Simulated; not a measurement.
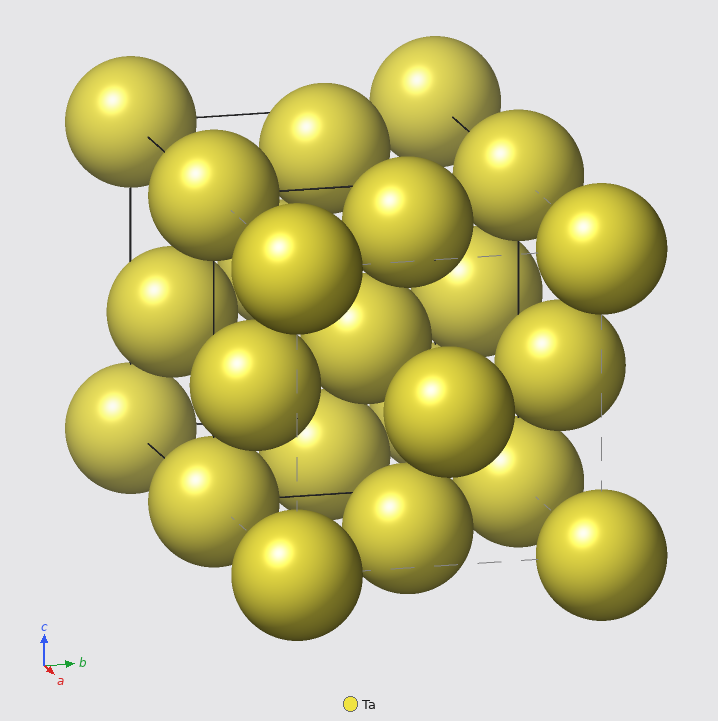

Crystal structure, spheres-only style, seen slightly off an axis. The picture spans 2×1×1 cells, one conventional unit cell being drawn with solid lines.

The element is tantalum. The symmetry is that of Fm-3m (No. 225), on a face-centred cubic lattice. In terms of structure types, this is face-centred cubic (Cu type). The cell holds four atoms. About every Ta there are twelve Ta in a cuboctahedral arrangement.

Origin of the cell: a structure as deposited in the Crystallography Open Database. It was relaxed with DFT PBE, scalar-relativistic, plane waves, PAW under a constraint or pressure on the cell, so some stress remains.

At this level of theory the cell isn't at rest (compressed, at 15 GPa), so its distances can differ from those at equilibrium, the more so the softer the solid.

Run time: the PBE cell relaxation behind this took 40 s on one thread of Intel Xeon Platinum 8175M (Skylake/Cascade Lake), with a peak memory of 0.37 GiB. The host was shared, so the time is rough. The program was a development build.
